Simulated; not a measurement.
## Ba2PF (model structure): what the settings do to the optical spectrum

Aim: to see which settings the spectrum of Ba2PF (model structure) depends on, and what each costs. The cell was made here by substitution or stacking, whether or not such a phase is known. It was built so: All Cl replaced by F and N replaced by P in the R-3m structure of Ba2NCl. The cell given below was relaxed beforehand with the program.

Program: an electronic-structure code. Level of theory: DFT, PBE, plane-wave PAW, default files, scalar-relativistic, independent-particle optical response without local fields. Results are calculated unless marked as measured.

### Step 1. The structure

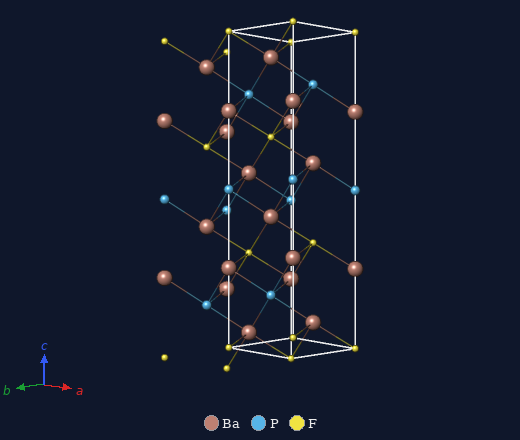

The cell as given, from a free direction (barium pink, phosphorus blue, fluorine yellow). 1×2×1 cells are drawn. This picture shows the conventional cell, with its axes. Bonds to atoms that aren't drawn are left out. Some periodic images of atoms are drawn too.

### Step 2. Spectrum

With the density converged, the vertical transitions are summed over the zone.

File input.yaml:

```yaml
crystal:
  lattice:
    - [2.2556008733, 1.3022717714, 6.7995755351]
    - [-2.2556008733, 1.3022717714, 6.7995755351]
    - [0.0, -2.6045435428, 6.7995755351]
  atoms:
    - { symbol: Ba, position: [0.7481342318, 0.7481342318, 0.7481342318] }
    - { symbol: Ba, position: [0.2518657682, 0.2518657682, 0.2518657682] }
    - { symbol: P, position: [0.5, 0.5, 0.5] }
    - { symbol: F, position: [0.0, 0.0, 0.0] }
kpoints:
  mp_grid: { grid: [6, 6, 6] }
scf:
  occupations: { method: fixed }
hamiltonian:
  xc: pbe
  pseudopotentials: { kind: paw }
output:
  optics:
    e_range: [0, 25]
    de: 0.05
    sigma: 0.1
    nscf_kmesh: { grid: [8, 8, 8] }
    bands: auto
```

On the command line:

```
$ dft run input.yaml --threads 2 --pin off --max-ram 5120MiB --backend cpu --events-out ev --progress --plain --runs-dir out
```

Numbers of over 12 decimals in the logs are rounded to 6 here.

The program printed:

```text
[...]
Crystal: 4 atoms, lattice volume = 119.839 Å³
Basis set: ecut = 420 eV, 2345 PW (Γ), FFT grids on a1−a3, a2−a3, a3
Bands: 20, of which v1, the nominal top of the filled ones, is band 16 counted from 1 (15 counted from 0)
[...]
Space group: R-3m (ITA 166), of the structure as read, at distance tolerance 4.9e-5 Å
k-points: 32 of 216
[...]
preconditioner: auto → Resta (q_TF=auto, 2.189 Å⁻¹)  ε∞=3.7  [insulator: Δε(μ)=1.105 eV  Ē_g=10.454 eV  n_scr=22 (ndim 8)  ℏωp=17.3 eV  f_vac=0.000  ε∞_Penn≈3.7]
[...]
SCF 1 converged in 11 iterations: F = -13468.427680 eV  dr2 = 1.97e-12
[...]
SCF converged after 11 iterations
Free energy (F): -13468.427680 eV
[...]
Fermi energy:    6.861037 eV
[...]
(head of the table of spectra)
# eps_inf(xx yy zz) = 7.003815 7.003815 7.175177
# eps_inf_bands = all
# eps_inf_summed_bands(xx yy zz) = 6.982465 6.982465 7.153777
# eps_inf_completed(xx yy zz) = 7.003815 7.003815 7.175177
# k_sum = mesh_cells
# eps2_relative_error = 0.0016
# eps_inf_relative_error = 0.0037
# f_sum_n_eff(xx yy zz) = 26.844544 26.844544 26.870463 of n_electrons = 32.000000
# f_sum_n_eff_momentum_only(xx yy zz) = 24.782928 24.782928 24.733151
# n_bands = 80
# n_bands_set_by = photon_energy
# valid_up_to_ev = 26.317020
# evaluated_top_ev = 57.250000
# all_electron_strengths = true
# band_completion = completed
# lanczos_steps = 10
# wanted_up_to_ev = 24.944636
# change_inside_cells = 0.0004 (estimated)
```

Wall time 2.1 min (2 threads of Arm Neoverse V2, shared host); peak memory 1.9 GiB.

Numbers from this step:

```
electronic dielectric constant ε∞, mean over x, y and z (by symmetry where fewer were run)                                                          : 7.061
absorption onset, first axis (α over 10⁴ cm⁻¹, or the direct gap if that lies higher)                                                               : 1.183 eV
main peak of Im epsilon, first axis                                                                                                                 : 5.119 eV
photocurrent from vertical transitions in a film 500 nm thick on a perfect mirror (two passes), AM1.5G, no front reflection, all carriers collected : 40.55 mA/cm²
least direct gap on the mesh                                                                                                                        : 1.183 eV
bands summed                                                                                                                                        : 80
spectra valid up to                                                                                                                                 : 26.32 eV
program's estimate of the k-sum error in Im epsilon                                                                                                 : 0.16 %
electrons in the f-sum                                                                                                                              : 26.84
```

The Im ε has structure finer than the step of the table below, so its rows give means over 2 eV, whole bins alone (the curve runs from 0 to 25 eV). Peaks (eV: height): E ∥ x or y 2.5: 5.34, 3.6: 5.70, 5.1: 6.09, 16.6: 2.75; E ∥ z 3.2: 12.1, 4.8: 6.48, 6.5: 5.66, 15.7: 3.09.

Table of Im ε by photon energy; means over each step:

```tsv
photon energy (eV)	E ∥ x or y	E ∥ z
2	3.42	3.68
4	5.18	6.84
6	5.11	3.78
8	1.83	1.64
10	0.996	0.995
12	0.820	0.835
14	1.25	1.42
16	2.07	2.33
18	2.03	1.72
20	1.22	1.13
22	0.423	0.531
24	0.292	0.325
```

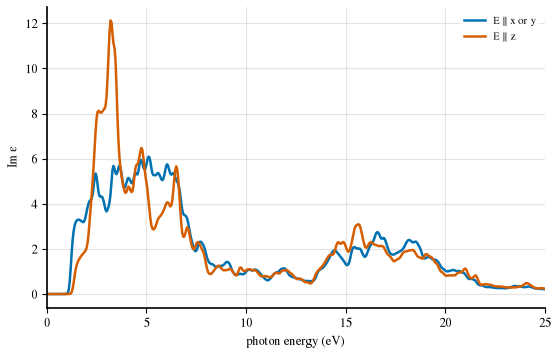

Im ε against photon energy.

### Step 3. Volume, -10 %

How does the response follow a deformation of the cell?

input.yaml: that of step 2 with these lines changed.

```diff
@@ -2,5 +2,5 @@
   lattice:
-    - [2.2556008733, 1.3022717714, 6.7995755351]
-    - [-2.2556008733, 1.3022717714, 6.7995755351]
-    - [0.0, -2.6045435428, 6.7995755351]
+    - [2.1777586991, 1.2573295712, 6.564917999]
+    - [-2.1777586991, 1.2573295712, 6.564917999]
+    - [0.0, -2.5146591423, 6.564917999]
   atoms:
```

The program printed:

```text
[...]
Crystal: 4 atoms, lattice volume = 107.855 Å³
Basis set: ecut = 420 eV, 2139 PW (Γ), FFT grids on a1−a3, a2−a3, a3
Bands: 20, of which v1, the nominal top of the filled ones, is band 16 counted from 1 (15 counted from 0)
[...]
k-points: 32 of 216
[...]
SCF 1 converged in 11 iterations: F = -13468.250794 eV  dr2 = 2.17e-12
[...]
SCF converged after 11 iterations
Free energy (F): -13468.250794 eV
[...]
Fermi energy:    7.878790 eV
[...]
(head of the table of spectra)
# eps_inf(xx yy zz) = 7.358719 7.358719 7.360108
# eps_inf_bands = all
# eps_inf_summed_bands(xx yy zz) = 7.338106 7.338106 7.339477
# eps_inf_completed(xx yy zz) = 7.358719 7.358719 7.360108
# k_sum = mesh_cells
# eps2_relative_error = 0.0019
# eps_inf_relative_error = 0.0037
# f_sum_n_eff(xx yy zz) = 27.135846 27.135846 27.169252 of n_electrons = 32.000000
# f_sum_n_eff_momentum_only(xx yy zz) = 25.048630 25.048630 25.007112
# n_bands = 80
# n_bands_set_by = photon_energy
# valid_up_to_ev = 28.102679
# evaluated_top_ev = 59.050000
# all_electron_strengths = true
# band_completion = completed
# lanczos_steps = 9
# wanted_up_to_ev = 26.293955
# change_inside_cells = 0.0004 (estimated)
```

Wall time 1.9 min (2 threads); peak memory 1.8 GiB.

This step gave:

```
electronic dielectric constant ε∞, mean over x, y and z (by symmetry where fewer were run)                                                          : 7.359
absorption onset, first axis (α over 10⁴ cm⁻¹, or the direct gap if that lies higher)                                                               : 1.060 eV
main peak of Im epsilon, first axis                                                                                                                 : 5.097 eV
photocurrent from vertical transitions in a film 500 nm thick on a perfect mirror (two passes), AM1.5G, no front reflection, all carriers collected : 44.98 mA/cm²
least direct gap on the mesh                                                                                                                        : 1.060 eV
spectra valid up to                                                                                                                                 : 28.10 eV
program's estimate of the k-sum error in Im epsilon                                                                                                 : 0.19 %
electrons in the f-sum                                                                                                                              : 27.14
```

The atoms keep their fractional positions in the strained cell; they aren't relaxed.

The Im ε, E ∥ x or y has structure finer than the step of the table below, so its rows give means over 1 eV, whole bins alone (the curve runs from 0 to 25 eV). Peaks (eV: height): base run 2.5: 5.34, 3.6: 5.70, 5.1: 6.09, 16.6: 2.75; volume, -10 % 2.8: 5.09, 3.6: 5.93, 5.1: 6.56, 14.6: 2.23, 16.8: 2.73.

The runs together, line E ∥ x or y. Table of Im ε, E ∥ x or y by photon energy; means over each step:

```tsv
photon energy (eV)	base run	volume, -10 %
1	0.838	1.31
2	3.87	3.14
3	4.52	4.21
4	5.15	5.32
5	5.63	5.88
6	5.34	5.25
7	3.35	4.76
8	1.76	2.48
9	1.21	1.52
10	0.973	1.46
11	0.808	1.02
12	0.948	0.948
13	0.616	1.13
14	1.38	1.79
15	1.66	1.79
16	2.01	2.16
17	2.24	2.30
18	2.13	1.80
19	1.78	1.79
20	1.16	1.21
21	0.843	1.05
22	0.363	0.680
23	0.281	0.296
24	0.319	0.287
```

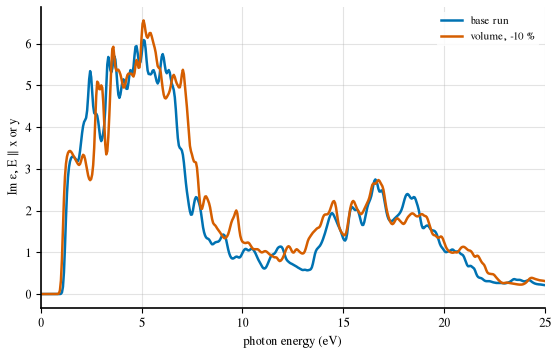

Im ε, E ∥ x or y, plotted against photon energy.

ε∞ goes from 7.06 to 7.36, the least direct gap goes from 1.18 to 1.06 eV, the onset goes from 1.18 to 1.06 eV and the main peak goes from 5.12 to 5.10 eV, at about the same cost.

### Step 4. Sum at the mesh points, 8×8×8

Without k·p interpolation the sum runs over the mesh points alone, as most programs do it; it is cheaper and noisier.

input.yaml: that of step 3 with these lines changed.

```diff
@@ -2,5 +2,5 @@
   lattice:
-    - [2.1777586991, 1.2573295712, 6.564917999]
-    - [-2.1777586991, 1.2573295712, 6.564917999]
-    - [0.0, -2.5146591423, 6.564917999]
+    - [2.2556008733, 1.3022717714, 6.7995755351]
+    - [-2.2556008733, 1.3022717714, 6.7995755351]
+    - [0.0, -2.6045435428, 6.7995755351]
   atoms:
@@ -23,2 +23,3 @@
     nscf_kmesh: { grid: [8, 8, 8] }
+    kdotp_interpolation: "off"
     bands: auto
```

The program printed:

```text
[...]
Crystal: 4 atoms, lattice volume = 119.839 Å³
Basis set: ecut = 420 eV, 2345 PW (Γ), FFT grids on a1−a3, a2−a3, a3
Bands: 20, of which v1, the nominal top of the filled ones, is band 16 counted from 1 (15 counted from 0)
[...]
k-points: 32 of 216
[...]
SCF 1 converged in 11 iterations: F = -13468.427680 eV  dr2 = 1.97e-12
[...]
SCF converged after 11 iterations
Free energy (F): -13468.427680 eV
[...]
Fermi energy:    6.861037 eV
[...]
(head of the table of spectra)
# eps_inf(xx yy zz) = 7.035837 7.035837 7.173186
# eps_inf_bands = all
# eps_inf_summed_bands(xx yy zz) = 7.014487 7.014487 7.151786
# eps_inf_completed(xx yy zz) = 7.035837 7.035837 7.173186
# k_sum = mesh_points (output.optics.kdotp_interpolation: off)
# eps_inf_relative_error = 0.0076
# f_sum_n_eff(xx yy zz) = 26.843745 26.843745 26.870131 of n_electrons = 32.000000
# f_sum_n_eff_momentum_only(xx yy zz) = 24.787197 24.787197 24.735068
# n_bands = 80
# n_bands_set_by = photon_energy
# valid_up_to_ev = 26.317020
# evaluated_top_ev = 57.150000
# all_electron_strengths = true
# band_completion = completed
# lanczos_steps = 10
# wanted_up_to_ev = 24.944636
```

It took 38 s on 2 threads; peak memory 0.74 GiB.

Numbers from this step:

```
electronic dielectric constant ε∞, mean over x, y and z (by symmetry where fewer were run) : 7.082
least direct gap on the mesh                                                               : 1.183 eV
spectra valid up to                                                                        : 26.32 eV
electrons in the f-sum                                                                     : 26.84
```

The sum runs over mesh points 0.20 Å⁻¹ apart with no interpolation, so peaks are partly noise of the mesh and static values carry its error.

The Im ε, E ∥ x or y has structure finer than the step of the table below, so its rows give means over 1 eV, whole bins alone (the curve runs from 0 to 25 eV). Peaks (eV: height): base run 2.5: 5.34, 3.6: 5.70, 5.1: 6.09, 16.6: 2.75; sum at the mesh points, 8×8×8 1.8: 4.72, 2.5: 5.57, 3.3: 5.99, 3.6: 5.87, 5.0: 6.09, 5.6: 5.68, 6.1: 5.88.

The runs together, line E ∥ x or y. Im ε, E ∥ x or y against photon energy; means over each step:

```tsv
photon energy (eV)	base run	sum at the mesh points, 8×8×8
1	0.838	0.909
2	3.87	3.86
3	4.52	4.51
4	5.15	5.17
5	5.63	5.57
6	5.34	5.34
7	3.35	3.40
8	1.76	1.75
9	1.21	1.21
10	0.973	0.969
11	0.808	0.825
12	0.948	0.951
13	0.616	0.613
14	1.38	1.38
15	1.66	1.67
16	2.01	2.00
17	2.24	2.22
18	2.13	2.15
19	1.78	1.78
20	1.16	1.16
21	0.843	0.838
22	0.363	0.366
23	0.281	0.285
24	0.319	0.317
```

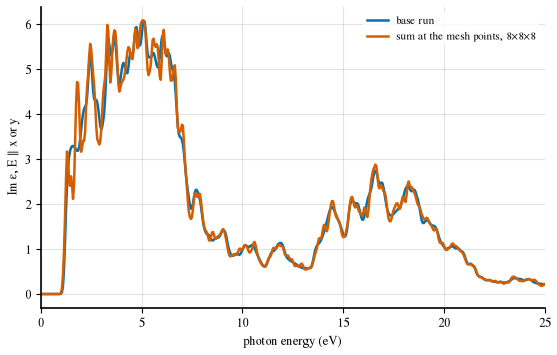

Im ε, E ∥ x or y, plotted against photon energy.

ε∞ goes from 7.06 to 7.08 and the least direct gap stays at 1.18 eV, in 30 % of the base run's time.

### Step 5. Functional revpbe

Against step 2, at the same geometry, the functional changes.

This step: DFT, revPBE, plane-wave PAW, default files, scalar-relativistic, independent-particle optical response without local fields.

input.yaml: that of step 4 with these lines changed.

```diff
@@ -15,3 +15,3 @@
 hamiltonian:
-  xc: pbe
+  xc: revpbe
   pseudopotentials: { kind: paw }
@@ -23,3 +23,2 @@
     nscf_kmesh: { grid: [8, 8, 8] }
-    kdotp_interpolation: "off"
     bands: auto
```

Total energies of two functionals don't compare.

The program printed:

```text
[...]
Crystal: 4 atoms, lattice volume = 119.839 Å³
Basis set: ecut = 420 eV, 2345 PW (Γ), FFT grids on a1−a3, a2−a3, a3
Bands: 20, of which v1, the nominal top of the filled ones, is band 16 counted from 1 (15 counted from 0)
[...]
k-points: 32 of 216
[...]
SCF 1 converged in 11 iterations: F = -13485.987621 eV  dr2 = 2.88e-12
[...]
SCF converged after 11 iterations
Free energy (F): -13485.987621 eV
[...]
Fermi energy:    6.962696 eV
[...]
(head of the table of spectra)
# eps_inf(xx yy zz) = 6.705286 6.705286 6.824551
# eps_inf_bands = all
# eps_inf_summed_bands(xx yy zz) = 6.683894 6.683894 6.803125
# eps_inf_completed(xx yy zz) = 6.705286 6.705286 6.824551
# k_sum = mesh_cells
# eps2_relative_error = 0.0018
# eps_inf_relative_error = 0.0037
# f_sum_n_eff(xx yy zz) = 26.848989 26.848989 26.876305 of n_electrons = 32.000000
# f_sum_n_eff_momentum_only(xx yy zz) = 24.768677 24.768677 24.719258
# n_bands = 80
# n_bands_set_by = photon_energy
# valid_up_to_ev = 26.405339
# evaluated_top_ev = 57.400000
# all_electron_strengths = true
# band_completion = completed
# lanczos_steps = 10
# wanted_up_to_ev = 24.944636
# change_inside_cells = 0.0004 (estimated)
```

Wall time 2.1 min (2 threads); peak memory 1.9 GiB.

Read-outs, printed or worked out from the files:

```
electronic dielectric constant ε∞, mean over x, y and z (by symmetry where fewer were run)                                                          : 6.745
absorption onset, first axis (α over 10⁴ cm⁻¹, or the direct gap if that lies higher)                                                               : 1.266 eV
main peak of Im epsilon, first axis                                                                                                                 : 5.192 eV
photocurrent from vertical transitions in a film 500 nm thick on a perfect mirror (two passes), AM1.5G, no front reflection, all carriers collected : 36.68 mA/cm²
least direct gap on the mesh                                                                                                                        : 1.266 eV
spectra valid up to                                                                                                                                 : 26.41 eV
program's estimate of the k-sum error in Im epsilon                                                                                                 : 0.18 %
electrons in the f-sum                                                                                                                              : 26.85
```

The Im ε, E ∥ x or y has structure finer than the step of the table below, so its rows give means over 1 eV, whole bins alone (the curve runs from 0 to 25 eV). Peaks (eV: height): base run 2.5: 5.34, 3.6: 5.70, 5.1: 6.09, 16.6: 2.75; functional revpbe 2.6: 5.03, 3.8: 5.53, 5.2: 6.16, 16.7: 2.77.

The runs together, line E ∥ x or y. Im ε, E ∥ x or y against photon energy; means over each step:

```tsv
photon energy (eV)	base run	functional revpbe
1	0.838	0.533
2	3.87	3.41
3	4.52	4.46
4	5.15	5.11
5	5.63	5.72
6	5.34	5.32
7	3.35	3.33
8	1.76	1.80
9	1.21	1.23
10	0.973	0.953
11	0.808	0.812
12	0.948	0.960
13	0.616	0.590
14	1.38	1.18
15	1.66	1.62
16	2.01	1.99
17	2.24	2.38
18	2.13	2.12
19	1.78	1.83
20	1.16	1.19
21	0.843	0.866
22	0.363	0.385
23	0.281	0.281
24	0.319	0.334
```

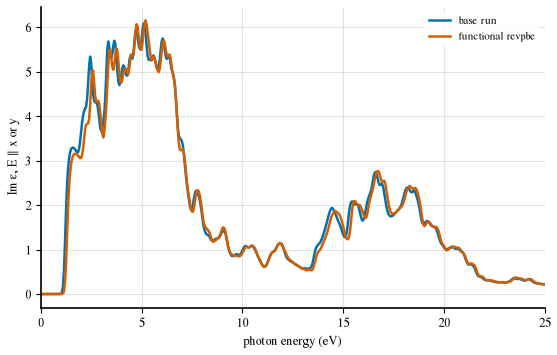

Im ε, E ∥ x or y, plotted against photon energy.

ε∞ goes from 7.06 to 6.75, the least direct gap goes from 1.18 to 1.27 eV, the onset goes from 1.18 to 1.27 eV and the main peak goes from 5.12 to 5.19 eV, at about the same cost.

(Part 1 of 2 ends here.)

[Logs are printed without paths, hosts, clocks, repeated set-up lines and the standing remarks that a program may print on its own settings, such as how far it seeks lower states.]

[Hosts, paths, dates, database ids (printed as entryN), source tags and the programs' standing remarks are cut or masked in the printed files.]
